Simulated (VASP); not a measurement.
# ZnS and CdS side by side

ZnS and CdS in one structure type (P6₃mc), both calculated in VASP with the SCAN functional. They differ in one element alone, Zn and Cd, which stand in one column of the periodic table. Each panel has its zero at its own valence-band top.

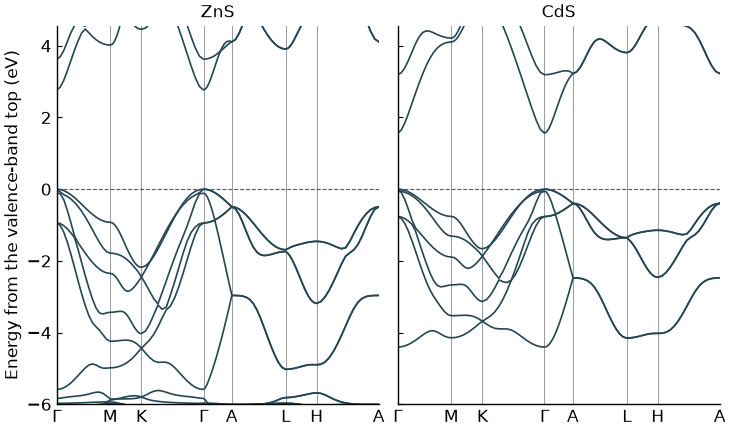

```
compound  a (Å)  gap on the path (eV)    kind  valence top  conduction bottom
     ZnS   3.79                  2.77  direct            Γ                  Γ
     CdS   4.14                  1.57  direct            Γ                  Γ
```

From ZnS to CdS the gap falls, from 2.77 to 1.57 eV. Both gaps are direct on this path. Spin–orbit coupling is left out, which matters most for the heaviest of them.

Measured cost of the runs behind these results (VASP, SCF and bands, SCAN, 4 atoms, cutoff 400 eV), on shared hosts:

| formula | k-mesh | hardware | wall time |
| --- | --- | --- | --- |
| ZnS | 8×8×5 | 4 MPI ranks of Intel Xeon Platinum 8488C (Sapphire Rapids) | 1.9 min |
| CdS | 6×6×3 | 4 MPI ranks of Intel Xeon Platinum 8559C (Emerald Rapids) | 2.6 min |
